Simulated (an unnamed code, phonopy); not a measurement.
# KI: free energy at 300 K against volume, fitted and tested on a withheld row

System: KI, 1 K and 1 I in the cell, space group Fm-3m. From the study “KI (Fm-3m): thermal expansion from first principles”.

Method: DFT PBE+D3(BJ), scalar-relativistic, plane waves, PAW (unnamed code). Settings shared by all rows: 8×8×8 k-mesh, fixed occupations.

The table, with one value held back:

```tsv
volume (Å³/atom)	free energy at 300 K (meV/atom)
42.981	4.92
43.629	?
44.428	2.93
45.17	3.20
45.924	4.24
46.691	6.02
```

Q: What free energy at 300 K should the row at volume = 43.629 Å³/atom hold? Fit a suitable law to the other rows.

**Law.** Energy against volume follows the Birch–Murnaghan form, which is a polynomial in the Eulerian strain: second order (which fixes B′ at 4), a parabola in t = (V/45.17)^(−2/3) − 1. In symbols, E = c0 + c1 t + c2 t², with free energy at 300 K in meV/atom.

**Fit.** Least squares on 5 rows gives c0 = 3.1929, c1 = -58.601 and c2 = 3260.66.

```tsv
volume (Å³/atom)	t	computed	fit	computed − fit
42.981	0.033671	4.92	4.916	0.004
44.428	0.011103	2.93	2.944	-0.014
45.17	0	3.20	3.193	0.007
45.924	-0.010976	4.24	4.229	0.011
46.691	-0.021837	6.02	6.027	-0.007
```

The slope vanishes at t = 0.008986, so the minimum lies at V = 45.17 × (1 + t)^(−3/2) = 44.57 Å³/atom. There B = V d²E/dV² = (4/9)(1 + t)² (d²E/dt²) / V = 10.6 GPa.

**Prediction.** At volume = 43.629 Å³/atom, t = 0.023411, so the law predicts 3.608 meV/atom. The computed value is 3.59 meV/atom, 0.018 below the prediction. The row lies between fitted rows, so this is an interpolation. The miss is 1.9 times the rms residual of the fit, 0.009.

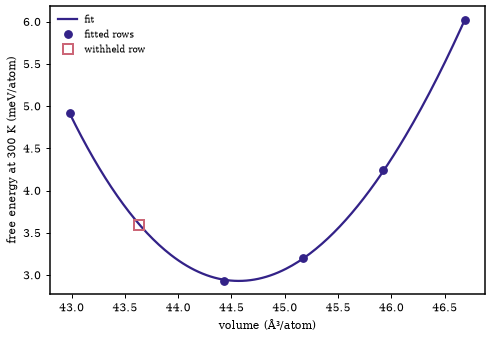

The rows, the fitted law and the withheld row.

Measured cost of this study's runs, whether or not they are used above (unnamed code, PBE+D3(BJ), KI, 2 atoms, k-mesh 8×8×8), all on 4 threads of AMD EPYC 9R45 (Zen 5), shared host:

| run | cutoff | q-mesh | wall time |
| --- | --- | --- | --- |
| cell relaxation | 420 eV | – | 1.5 s |
| DFPT phonons and thermal expansion | 487.2 eV | 4×4×4 | 9.2 min |

[Logs are printed without paths, hosts, clocks, repeated set-up lines and the standing remarks that a program may print on its own settings, such as how far it seeks lower states.]

[Hosts, paths, dates, database ids (printed as entryN), source tags and the programs' standing remarks are cut or masked in the printed files.]

[A step with changed settings may run another functional than the one named; its input shows which.]
